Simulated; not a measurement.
# How the 5d states of Ta change at the (211) surface

A free-standing slab of Ta with (211) faces, 12 atomic layers thick. Calculated with the PBEsol functional (a plane-wave cutoff of 420 eV and 20 × 20 × 1 k-points). Curves are smoothed (Gaussian, σ = 0.15 eV).

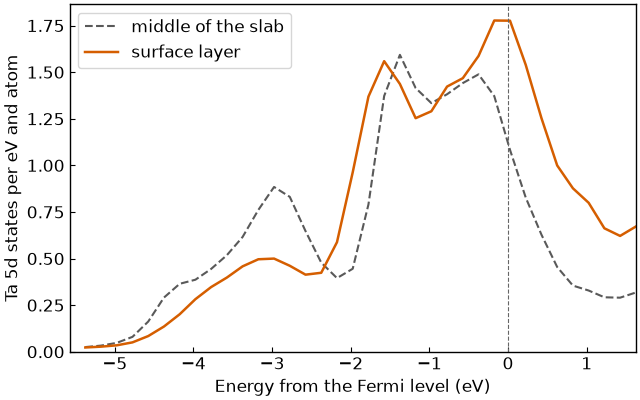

In the range drawn the filled Ta 5d states of a surface atom lie at −1.51 eV on average, those of an atom in the middle of the slab at −1.74 eV. At the Fermi level the surface atom has 1.8 Ta 5d states per eV, the inner one 1.1.

The run has no spin–orbit coupling, which matters for Ta. So thin a slab has no true bulk in its middle.

The run (SCF, states at listed k-points and DOS, PBEsol, Ta, 12 atoms, k-mesh 20×20×1, cutoff 420 eV) took 99 s on 4 threads of Arm Neoverse V2, shared host.
